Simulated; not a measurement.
# C7H18CuPS: one molecule under many settings

Aim: run C7H18CuPS under a spread of inputs, and see what each costs and gives.

Method: the settings change from run to run; program: unnamed code, Gaussian basis.

### Step 1. The relaxed structure

The structure was relaxed beforehand with PBE0-D4 in a triple-zeta def2 set.

SMILES `CC[P+](CC)(CC)[Cu-][S]C`, 28 atoms, charge 0, spin multiplicity 1.

Atoms are counted from 1 here; the program's logs count them from 0.

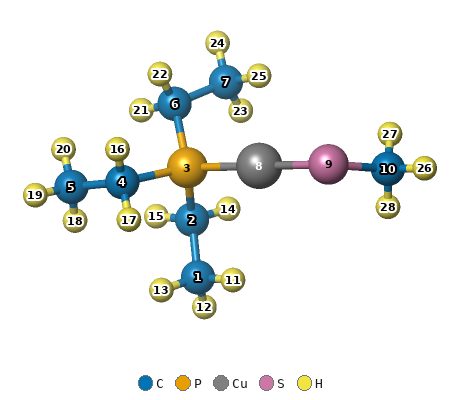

The structure; carbon blue, phosphorus amber, copper grey, sulfur pink, hydrogen yellow; atoms are numbered from 1 in the order of the file.

### Step 2. PBE-QIDH/def2-TZVP

Options: multiplicity 3.

in.yaml

```yaml
crystal:
  periodic: [false, false, false]
  atoms:
    - {symbol: C, position_ang: [-1.035785, -0.407086, -2.336821]}
    - {symbol: C, position_ang: [-0.724503, 0.660387, -1.299033]}
    - {symbol: P, position_ang: [-0.373592, -0.050679, 0.351479]}
    - {symbol: C, position_ang: [-1.957276, -0.802636, 0.887435]}
    - {symbol: C, position_ang: [-3.192279, 0.081238, 0.827679]}
    - {symbol: C, position_ang: [-0.181149, 1.419283, 1.426129]}
    - {symbol: C, position_ang: [1.150933, 2.123123, 1.211927]}
    - {symbol: Cu, position_ang: [1.333392, -1.429379, 0.362127]}
    - {symbol: S, position_ang: [2.976805, -2.805163, 0.385785]}
    - {symbol: C, position_ang: [4.271333, -1.985288, -0.601594]}
    - {symbol: H, position_ang: [-0.233600, -1.147085, -2.390283]}
    - {symbol: H, position_ang: [-1.152699, 0.037810, -3.326937]}
    - {symbol: H, position_ang: [-1.961428, -0.938100, -2.103460]}
    - {symbol: H, position_ang: [0.171036, 1.217327, -1.588496]}
    - {symbol: H, position_ang: [-1.538420, 1.387394, -1.216829]}
    - {symbol: H, position_ang: [-1.781537, -1.161945, 1.906175]}
    - {symbol: H, position_ang: [-2.089932, -1.701593, 0.278810]}
    - {symbol: H, position_ang: [-3.402944, 0.415419, -0.190316]}
    - {symbol: H, position_ang: [-4.069341, -0.467681, 1.177642]}
    - {symbol: H, position_ang: [-3.089367, 0.967392, 1.456891]}
    - {symbol: H, position_ang: [-1.017990, 2.104917, 1.262718]}
    - {symbol: H, position_ang: [-0.255289, 1.057791, 2.456528]}
    - {symbol: H, position_ang: [1.240524, 2.518975, 0.197914]}
    - {symbol: H, position_ang: [1.259482, 2.962335, 1.901950]}
    - {symbol: H, position_ang: [1.985084, 1.437319, 1.377279]}
    - {symbol: H, position_ang: [5.139911, -2.645838, -0.624272]}
    - {symbol: H, position_ang: [4.578685, -1.036030, -0.160968]}
    - {symbol: H, position_ang: [3.949965, -1.812196, -1.629461]}
basis:
  gaussian: {orbitals: def2-TZVP}
magnetization: {spin_polarized: true, initial_magnetization: 2}
hamiltonian: {xc: {name: PBE-QIDH}}
```

On the command line:

```console
$ dft run in.yaml --threads 11 --pin off --events-out ev --progress --plain --max-ram 174080MiB --backend cuda --devices 0, --max-vram 75GiB
```

Log:

```text
Functional definition: PBE-QIDH
  name "PBE-QIDH"
  cite "Brémond, Sancho-García, Pérez-Jiménez & Adamo, J. Chem. Phys. 141, 031101 (2014) doi:10.1063/1.4890314"
  cite "Perdew, Burke & Ernzerhof, Phys. Rev. Lett. 77, 3865 (1996) doi:10.1103/PhysRevLett.77.3865"
  parameter a = 3^(-1/3)
  parameter c = 1/3
  exchange = (1 - a)*pbe_x + a*exact_x
  correlation = (1 - c)*pbe_c + c*(mp2_os + mp2_ss)
3183 factors; integrals over basis functions are off by at most 1.3e-3 eV
mean field evaluation 1: about -72247.8756 eV, gradient 6.1e1 eV
mean field evaluation 2: about -72248.3873 eV, gradient 6.1e1 eV
mean field evaluation 4: about -72259.9174 eV, gradient 2.6e1 eV
mean field evaluation 8: about -72262.1616 eV, gradient 7.4e-1 eV
mean field evaluation 16: about -72262.2200 eV, gradient 1.1e-1 eV
mean field evaluation 32: about -72262.2301 eV, gradient 2.4e-2 eV
mean field evaluation 64: about -72262.2304 eV, gradient 3.5e-5 eV
mean field evaluation 96: about -72262.1270 eV, gradient 6.9e-1 eV
mean field -72262.23040960 eV, -2655.5879864538 hartree, gradient 6.3e-7 eV, S^2 2.019410; 6 other end points of the search recorded, 0 dependent functions left out
22 core orbitals not correlated: weight in the atoms' cores, before any rotation towards them, 1.000 or more for the frozen orbitals, at most 0.000 for the correlated occupied ones
reference -72262.23043152 eV, -2655.5879872595 hartree; 39, 37 occupied and 383, 385 virtual orbitals, 3183 factors
second order -69.56057070 eV of doubles, -0.00000000 eV of singles
Total energy: -72285.41728842 eV, -2656.4400885339 hartree
```

It took 11 s on 1 × H100 with 11 threads of AMD EPYC 7R13, shared host; peak host memory 2.4 GiB.

⟨S²⟩ 2.019.

### Step 3. wB97X/def2-TZVP

Set apart from the defaults: charge -1, multiplicity 2, restricted open-shell orbitals, coordinates scaled by 0.96, a point charge of 2.00 e beside it.

in.yaml

```yaml
crystal:
  periodic: [false, false, false]
  atoms:
    - {symbol: C, position_ang: [-0.994354, -0.390803, -2.243348]}
    - {symbol: C, position_ang: [-0.695523, 0.633972, -1.247071]}
    - {symbol: P, position_ang: [-0.358649, -0.048652, 0.337420]}
    - {symbol: C, position_ang: [-1.878985, -0.770531, 0.851937]}
    - {symbol: C, position_ang: [-3.064588, 0.077989, 0.794572]}
    - {symbol: C, position_ang: [-0.173903, 1.362512, 1.369084]}
    - {symbol: C, position_ang: [1.104896, 2.038198, 1.163450]}
    - {symbol: Cu, position_ang: [1.280057, -1.372203, 0.347642]}
    - {symbol: S, position_ang: [2.857733, -2.692956, 0.370353]}
    - {symbol: C, position_ang: [4.100480, -1.905876, -0.577530]}
    - {symbol: H, position_ang: [-0.224256, -1.101202, -2.294672]}
    - {symbol: H, position_ang: [-1.106591, 0.036297, -3.193859]}
    - {symbol: H, position_ang: [-1.882970, -0.900576, -2.019322]}
    - {symbol: H, position_ang: [0.164194, 1.168633, -1.524956]}
    - {symbol: H, position_ang: [-1.476883, 1.331898, -1.168155]}
    - {symbol: H, position_ang: [-1.710276, -1.115468, 1.829928]}
    - {symbol: H, position_ang: [-2.006335, -1.633529, 0.267658]}
    - {symbol: H, position_ang: [-3.266826, 0.398802, -0.182703]}
    - {symbol: H, position_ang: [-3.906567, -0.448974, 1.130537]}
    - {symbol: H, position_ang: [-2.965793, 0.928697, 1.398616]}
    - {symbol: H, position_ang: [-0.977270, 2.020721, 1.212210]}
    - {symbol: H, position_ang: [-0.245077, 1.015479, 2.358267]}
    - {symbol: H, position_ang: [1.190903, 2.418216, 0.189998]}
    - {symbol: H, position_ang: [1.209103, 2.843842, 1.825872]}
    - {symbol: H, position_ang: [1.905681, 1.379826, 1.322188]}
    - {symbol: H, position_ang: [4.934315, -2.540004, -0.599301]}
    - {symbol: H, position_ang: [4.395537, -0.994588, -0.154529]}
    - {symbol: H, position_ang: [3.791967, -1.739708, -1.564282]}
basis:
  gaussian: {orbitals: def2-TZVP, point_charges: [{charge: 2.00, position_ang: [7.563, -0.298, -0.952]}]}
total_charge: -1
magnetization: {spin_polarized: false, initial_magnetization: 1}
hamiltonian: {xc: {name: wB97X}}
```

Same command.

Log, cut to the lines that bear on the results:

```text
Functional definition: wB97X
  name "wB97X"
  cite "Chai & Head-Gordon, J. Chem. Phys. 128, 084106 (2008) doi:10.1063/1.2834918"
  cite "Becke, J. Chem. Phys. 107, 8554 (1997) doi:10.1063/1.475007"
[...]
  # The coefficients of nought are those of the uniform gas.
[...]
      + exact_x_lr(omega)
[...]
      + integral(e_c_pw_opposite_spin*poly(b97_u_opposite, 1, cos1, cos2, cos3, cos4))
3124 factors; their error is unknown
813 factors; integrals over basis functions are off by at most 8.5e-6 eV
[...]
mean field -72327.55235405 eV, -2657.9885236356 hartree, gradient 3.1e-5 eV, S^2 0.750000; 0 other end points of the search recorded, 0 dependent functions left out
reference -72327.55232065 eV, -2657.9885224082 hartree; 61, 60 occupied and 383, 384 virtual orbitals, 3124 factors
Total energy: -72327.55232065 eV, -2657.9885224082 hartree
```

Run time: 5.5 s. Hardware: 1 × H100 with 11 threads of AMD EPYC 7R13, shared host; peak host memory 1.4 GiB.

### Step 4. revPBE/ANO-RCC-VTZP

Set apart from the defaults: D4 dispersion, high accuracy, the search for lower states set to light.

in.yaml

```yaml
crystal:
  periodic: [false, false, false]
  atoms:
    - {symbol: C, position_ang: [-1.035785, -0.407086, -2.336821]}
    - {symbol: C, position_ang: [-0.724503, 0.660387, -1.299033]}
    - {symbol: P, position_ang: [-0.373592, -0.050679, 0.351479]}
    - {symbol: C, position_ang: [-1.957276, -0.802636, 0.887435]}
    - {symbol: C, position_ang: [-3.192279, 0.081238, 0.827679]}
    - {symbol: C, position_ang: [-0.181149, 1.419283, 1.426129]}
    - {symbol: C, position_ang: [1.150933, 2.123123, 1.211927]}
    - {symbol: Cu, position_ang: [1.333392, -1.429379, 0.362127]}
    - {symbol: S, position_ang: [2.976805, -2.805163, 0.385785]}
    - {symbol: C, position_ang: [4.271333, -1.985288, -0.601594]}
    - {symbol: H, position_ang: [-0.233600, -1.147085, -2.390283]}
    - {symbol: H, position_ang: [-1.152699, 0.037810, -3.326937]}
    - {symbol: H, position_ang: [-1.961428, -0.938100, -2.103460]}
    - {symbol: H, position_ang: [0.171036, 1.217327, -1.588496]}
    - {symbol: H, position_ang: [-1.538420, 1.387394, -1.216829]}
    - {symbol: H, position_ang: [-1.781537, -1.161945, 1.906175]}
    - {symbol: H, position_ang: [-2.089932, -1.701593, 0.278810]}
    - {symbol: H, position_ang: [-3.402944, 0.415419, -0.190316]}
    - {symbol: H, position_ang: [-4.069341, -0.467681, 1.177642]}
    - {symbol: H, position_ang: [-3.089367, 0.967392, 1.456891]}
    - {symbol: H, position_ang: [-1.017990, 2.104917, 1.262718]}
    - {symbol: H, position_ang: [-0.255289, 1.057791, 2.456528]}
    - {symbol: H, position_ang: [1.240524, 2.518975, 0.197914]}
    - {symbol: H, position_ang: [1.259482, 2.962335, 1.901950]}
    - {symbol: H, position_ang: [1.985084, 1.437319, 1.377279]}
    - {symbol: H, position_ang: [5.139911, -2.645838, -0.624272]}
    - {symbol: H, position_ang: [4.578685, -1.036030, -0.160968]}
    - {symbol: H, position_ang: [3.949965, -1.812196, -1.629461]}
basis:
  gaussian: {orbitals: ANO-RCC-VTZP}
hamiltonian: {xc: {name: revPBE}, dispersion: d4}
accuracy: high
scf: {lower_state_search: light}
output: {forces: true}
```

The command is unchanged.

Log, cut to the lines that bear on the results:

```text
Functional definition: revPBE
  name "revPBE"
  cite "Zhang & Yang, Phys. Rev. Lett. 80, 890 (1998) doi:10.1103/PhysRevLett.80.890"
  cite "Perdew, Burke & Ernzerhof, Phys. Rev. Lett. 77, 3865 (1996) doi:10.1103/PhysRevLett.77.3865"
[...]
11298 factors; integrals over basis functions are off by at most 4.2e-9 eV
[...]
mean field -72760.79589545 eV, -2673.9099301191 hartree, gradient 2.7e-8 eV, S^2 0.000000; 0 other end points of the search recorded, 0 dependent functions left out
[...]
reference -72760.79590985 eV, -2673.9099306481 hartree; 60, 60 occupied and 529, 529 virtual orbitals, 11298 factors
Total energy: -72763.19292656 eV, -2673.9980193874 hartree
Relativity: scalar
Atom 0 at    -1.035785    -0.407086    -2.336821 Å, force    -0.034988    -0.110232    -0.074657 eV/Å
Atom 1 at    -0.724503     0.660387    -1.299033 Å, force    -0.003745     0.152917    -0.031504 eV/Å
[...]
Atom 18 at    -4.069341    -0.467681     1.177642 Å, force    -0.184247    -0.113468     0.072790 eV/Å
Atom 19 at    -3.089367     0.967392     1.456891 Å, force     0.019609     0.169961     0.116179 eV/Å
Atom 20 at    -1.017990     2.104917     1.262718 Å, force    -0.162616     0.121553    -0.035421 eV/Å
Atom 21 at    -0.255289     1.057791     2.456528 Å, force    -0.023384    -0.076370     0.184952 eV/Å
Atom 22 at     1.240524     2.518975     0.197914 Å, force     0.018333     0.071399    -0.197416 eV/Å
Atom 23 at     1.259482     2.962335     1.901950 Å, force     0.021907     0.177985     0.143955 eV/Å
Atom 24 at     1.985084     1.437319     1.377279 Å, force     0.156664    -0.138076     0.022967 eV/Å
Atom 25 at     5.139911    -2.645838    -0.624272 Å, force     0.173798    -0.153753     0.007025 eV/Å
Atom 26 at     4.578685    -1.036030    -0.160968 Å, force     0.057125     0.195688     0.091622 eV/Å
Atom 27 at     3.949965    -1.812196    -1.629461 Å, force    -0.070869     0.036764    -0.207697 eV/Å
Dipole moment:    -1.149327     1.130355    -0.133330 e Å
```

It took 66 s on 1 × H100 with 11 threads of AMD EPYC 7R13, shared host; peak host memory 3.6 GiB.

Largest force 0.738 eV/Å, dipole 7.77 D.

### Step 5. SPW92/aug-pcseg-2

Set apart from the defaults: density fitting with def2-universal-jkfit, finite nuclei.

in.yaml, as its differences from that of step 4:

```diff
@@ -32,6 +32,4 @@
 basis:
-  gaussian: {orbitals: ANO-RCC-VTZP}
-hamiltonian: {xc: {name: revPBE}, dispersion: d4}
-accuracy: high
-scf: {lower_state_search: light}
+  gaussian: {orbitals: aug-pcseg-2, fitting: {mean_field: def2-universal-jkfit}, nuclear_model: gaussian}
+hamiltonian: {xc: {name: SPW92}}
 output: {forces: true}
```

Same command.

Log, cut to the lines that bear on the results:

```text
Functional definition: SPW92
  name "SPW92"
  cite "Dirac, Proc. Camb. Phil. Soc. 26, 376 (1930) doi:10.1017/S0305004100016108"
  cite "Slater, Phys. Rev. 81, 385 (1951) doi:10.1103/PhysRev.81.385"
  cite "Perdew & Wang, Phys. Rev. B 45, 13244 (1992) doi:10.1103/PhysRevB.45.13244"
[...]
1369 factors; integrals over basis functions are off by at most 1.0e0 eV
[...]
mean field -72107.49245920 eV, -2649.9014716619 hartree, gradient 5.0e-5 eV, S^2 0.000000; 0 other end points of the search recorded, 0 dependent functions left out
[...]
reference -72107.49256487 eV, -2649.9014755450 hartree; 60, 60 occupied and 857, 857 virtual orbitals, 1369 factors
Total energy: -72107.49256487 eV, -2649.9014755450 hartree
Atom 0 at    -1.035785    -0.407086    -2.336821 Å, force     0.112003     0.428892     0.426725 eV/Å
[...]
Atom 18 at    -4.069341    -0.467681     1.177642 Å, force    -0.235047    -0.137554     0.089586 eV/Å
Atom 19 at    -3.089367     0.967392     1.456891 Å, force     0.047454     0.266456     0.177091 eV/Å
Atom 20 at    -1.017990     2.104917     1.262718 Å, force    -0.289928     0.181610    -0.072781 eV/Å
Atom 21 at    -0.255289     1.057791     2.456528 Å, force    -0.034692    -0.131736     0.281934 eV/Å
Atom 22 at     1.240524     2.518975     0.197914 Å, force     0.022140     0.098605    -0.296018 eV/Å
Atom 23 at     1.259482     2.962335     1.901950 Å, force     0.032907     0.227429     0.177711 eV/Å
Atom 24 at     1.985084     1.437319     1.377279 Å, force     0.236578    -0.228893     0.032823 eV/Å
Atom 25 at     5.139911    -2.645838    -0.624272 Å, force     0.211716    -0.201397     0.016270 eV/Å
Atom 26 at     4.578685    -1.036030    -0.160968 Å, force     0.066569     0.236058     0.127051 eV/Å
Atom 27 at     3.949965    -1.812196    -1.629461 Å, force    -0.096729     0.032905    -0.254841 eV/Å
Dipole moment:    -1.144982     1.135397    -0.138279 e Å
```

Run time: 3.4 s. Hardware: 1 × H100 with 11 threads of AMD EPYC 7R13, shared host; peak host memory 1.2 GiB.

Largest force 0.623 eV/Å, dipole 7.77 D.

### Step 6. HF/x2c-TZVPPall

Options: multiplicity 3.

in.yaml, as its differences from that of step 5:

```diff
@@ -32,4 +32,4 @@
 basis:
-  gaussian: {orbitals: aug-pcseg-2, fitting: {mean_field: def2-universal-jkfit}, nuclear_model: gaussian}
-hamiltonian: {xc: {name: SPW92}}
-output: {forces: true}
+  gaussian: {orbitals: x2c-TZVPPall}
+magnetization: {spin_polarized: true, initial_magnetization: 2}
+hamiltonian: {xc: {name: HF}}
```

The command is unchanged.

Log, cut to the lines that bear on the results:

```text
Functional definition: HF
  name "HF"
  cite "Fock, Z. Phys. 61, 126 (1930) doi:10.1007/BF01340294"
  parent pbe
[...]
4076 factors; their error is unknown
[...]
mean field -72629.20710164 eV, -2669.0741311406 hartree, gradient 5.7e-6 eV, S^2 2.029701; 4 other end points of the search recorded, 0 dependent functions left out
reference -72629.20710164 eV, -2669.0741311406 hartree; 61, 59 occupied and 556, 558 virtual orbitals, 4076 factors
Total energy: -72629.20710164 eV, -2669.0741311406 hartree
Relativity: scalar
```

Wall time 22 s (1 × H100 with 11 threads of AMD EPYC 7R13, shared host); peak host memory 1.5 GiB.

⟨S²⟩ 2.030.

### Step 7. B97/aug-pcseg-2

Set apart from the defaults: atoms shaken by 0.08 Å.

in.yaml

```yaml
crystal:
  periodic: [false, false, false]
  atoms:
    - {symbol: C, position_ang: [-1.014623, -0.350055, -2.299178]}
    - {symbol: C, position_ang: [-0.646143, 0.581688, -1.326535]}
    - {symbol: P, position_ang: [-0.401999, -0.027150, 0.303842]}
    - {symbol: C, position_ang: [-2.019160, -0.676390, 0.887751]}
    - {symbol: C, position_ang: [-3.123758, 0.117829, 0.717526]}
    - {symbol: C, position_ang: [-0.067750, 1.533482, 1.367910]}
    - {symbol: C, position_ang: [1.063251, 2.039172, 1.234900]}
    - {symbol: Cu, position_ang: [1.367207, -1.486792, 0.251534]}
    - {symbol: S, position_ang: [2.910169, -2.882278, 0.321071]}
    - {symbol: C, position_ang: [4.314136, -1.898830, -0.605671]}
    - {symbol: H, position_ang: [-0.332571, -1.244020, -2.383130]}
    - {symbol: H, position_ang: [-1.070789, -0.118552, -3.475139]}
    - {symbol: H, position_ang: [-2.005371, -0.729931, -2.034492]}
    - {symbol: H, position_ang: [0.195660, 1.284353, -1.510099]}
    - {symbol: H, position_ang: [-1.568266, 1.311401, -1.244023]}
    - {symbol: H, position_ang: [-1.709555, -1.206947, 1.926441]}
    - {symbol: H, position_ang: [-2.170645, -1.729775, 0.291757]}
    - {symbol: H, position_ang: [-3.342459, 0.467756, -0.283234]}
    - {symbol: H, position_ang: [-3.889537, -0.491443, 1.244877]}
    - {symbol: H, position_ang: [-2.951332, 0.878230, 1.528275]}
    - {symbol: H, position_ang: [-1.065399, 2.140974, 1.162133]}
    - {symbol: H, position_ang: [-0.327910, 0.939124, 2.563280]}
    - {symbol: H, position_ang: [1.148851, 2.586062, 0.177153]}
    - {symbol: H, position_ang: [1.365112, 2.925547, 1.872324]}
    - {symbol: H, position_ang: [1.925087, 1.515309, 1.285730]}
    - {symbol: H, position_ang: [5.126672, -2.657482, -0.725875]}
    - {symbol: H, position_ang: [4.601591, -0.980972, -0.207584]}
    - {symbol: H, position_ang: [4.037888, -1.699754, -1.704445]}
basis:
  gaussian: {orbitals: aug-pcseg-2}
hamiltonian: {xc: {name: B97}}
```

Same command.

Log, cut to the lines that bear on the results:

```text
Functional definition: B97
  name "B97"
  cite "Becke, J. Chem. Phys. 107, 8554 (1997) doi:10.1063/1.475007"
[...]
      + integral(e_c_pw_opposite_spin*poly(b97_u_opposite, cos0, cos1, cos2))
3780 factors; their error is unknown
[...]
mean field -72312.46304550 eV, -2657.4340017743 hartree, gradient 2.9e-5 eV, S^2 0.000000; 0 other end points of the search recorded, 1 dependent functions left out
reference -72312.46311807 eV, -2657.4340044410 hartree; 60, 60 occupied and 856, 856 virtual orbitals, 3780 factors
Total energy: -72312.46311807 eV, -2657.4340044410 hartree
```

It took 6 s on 1 × H100 with 11 threads of AMD EPYC 7R13, shared host; peak host memory 1.6 GiB.

### Step 8. PBE0/def2-SVP

Options: atoms shaken by 0.15 Å, D4 dispersion.

in.yaml

```yaml
crystal:
  periodic: [false, false, false]
  atoms:
    - {symbol: C, position_ang: [-1.118745, -0.251234, -2.279491]}
    - {symbol: C, position_ang: [-0.555193, 0.652670, -1.632135]}
    - {symbol: P, position_ang: [-0.110746, 0.072140, 0.187642]}
    - {symbol: C, position_ang: [-2.000811, -0.741849, 0.939861]}
    - {symbol: C, position_ang: [-3.371613, -0.052462, 0.879572]}
    - {symbol: C, position_ang: [-0.157014, 1.583822, 1.342616]}
    - {symbol: C, position_ang: [1.271799, 1.946941, 1.138679]}
    - {symbol: Cu, position_ang: [1.292928, -1.447690, 0.339374]}
    - {symbol: S, position_ang: [2.657682, -3.021358, 0.457357]}
    - {symbol: C, position_ang: [4.487077, -2.008806, -0.687196]}
    - {symbol: H, position_ang: [-0.443138, -1.442366, -2.323353]}
    - {symbol: H, position_ang: [-1.296689, 0.166273, -3.374886]}
    - {symbol: H, position_ang: [-1.930606, -0.992188, -1.967544]}
    - {symbol: H, position_ang: [0.166897, 0.984508, -1.584562]}
    - {symbol: H, position_ang: [-1.633661, 1.376729, -0.965369]}
    - {symbol: H, position_ang: [-1.579137, -1.150827, 1.711612]}
    - {symbol: H, position_ang: [-2.292052, -1.685902, 0.457003]}
    - {symbol: H, position_ang: [-3.423053, 0.252930, -0.047159]}
    - {symbol: H, position_ang: [-4.115918, -0.281714, 1.295334]}
    - {symbol: H, position_ang: [-3.047379, 1.259789, 1.604046]}
    - {symbol: H, position_ang: [-0.910573, 2.105407, 1.229262]}
    - {symbol: H, position_ang: [-0.402899, 1.025078, 2.558759]}
    - {symbol: H, position_ang: [1.017244, 2.905199, 0.126892]}
    - {symbol: H, position_ang: [1.080850, 3.094327, 1.597592]}
    - {symbol: H, position_ang: [1.900510, 1.571633, 1.281293]}
    - {symbol: H, position_ang: [5.203402, -2.745236, -0.519967]}
    - {symbol: H, position_ang: [4.732068, -1.104124, -0.103073]}
    - {symbol: H, position_ang: [3.907503, -1.924557, -1.798903]}
basis:
  gaussian: {orbitals: def2-SVP}
hamiltonian: {xc: {name: PBE0}, dispersion: d4}
```

On the command line:

```console
$ dft run in.yaml --threads 11 --pin off --events-out ev --progress --plain --max-ram 174080MiB --backend cpu
```

Log:

```text
Functional definition: PBE0
  name "PBE0"
  cite "Adamo & Barone, J. Chem. Phys. 110, 6158 (1999) doi:10.1063/1.478522"
  cite "Perdew, Burke & Ernzerhof, Phys. Rev. Lett. 77, 3865 (1996) doi:10.1103/PhysRevLett.77.3865"
  parent pbe
  parameter a = 0.25
  parameter kappa = 0.804
  parameter beta = 0.06672455060314922
  exchange = (1 - a)*pbe_x(kappa = kappa, mu = beta*pi^2/3) + a*exact_x
  correlation = pbe_c(beta = beta)
3021 factors; their error is unknown
mean field evaluation 1: about -72230.3410 eV, gradient 9.8e1 eV
mean field evaluation 2: about -72187.6244 eV, gradient 1.9e2 eV
mean field evaluation 4: about -72253.9654 eV, gradient 1.8e1 eV
mean field evaluation 8: about -72254.4787 eV, gradient 5.8e-1 eV
mean field evaluation 16: about -72254.7606 eV, gradient 1.5e-3 eV
mean field -72254.76064473 eV, -2655.3134776579 hartree, gradient 6.4e-5 eV, S^2 0.000000; 0 other end points of the search recorded, 0 dependent functions left out
reference -72254.76069588 eV, -2655.3134795377 hartree; 60, 60 occupied and 195, 195 virtual orbitals, 3021 factors
Total energy: -72255.54868149 eV, -2655.3424374749 hartree
```

Wall time 3.1 s (11 threads of AMD EPYC 7R13, shared host); peak memory 1.3 GiB.

(Part 1 of 2 ends here.)
